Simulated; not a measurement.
# Heat capacity of Pt from its phonons

Pt (space group Fm3̄m, No. 225), a = 3.918 Å. The phonons behind the curve were computed with PBEsol by density-functional perturbation theory on 4 × 4 × 4 wavevectors (a plane-wave cutoff of 420 eV and 20 × 20 × 20 k-points), at the computed lattice constants.

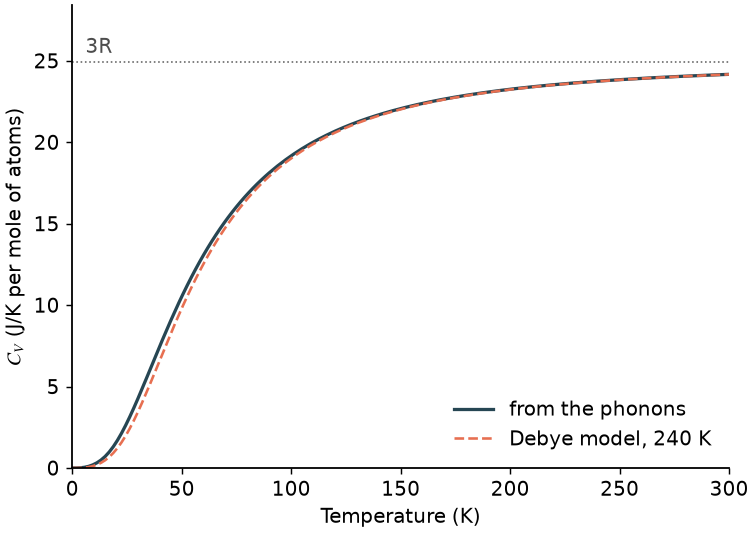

At 300 K the heat capacity is 24.2 J/K per mole of atoms, 97 % of the classical 3R = 24.9. Half of 3R is reached at 57 K and 90 % at 162 K. The highest phonon frequency is 199 cm⁻¹, which corresponds to 286 K: far below that temperature the stiffest modes are hardly excited. The dashed line is a Debye model with 240 K, taken from the second moment of the spectrum. It departs most near 36 K, where it is 0.9 J/K lower than the sum over the computed modes. All of this is harmonic, at constant volume.

Run time: 78 s on 8 threads of Arm Neoverse V2, shared host (DFPT phonons, PBEsol, Pt, 1 atom, k-mesh 20×20×20, cutoff 420 eV, q-mesh 4×4×4).
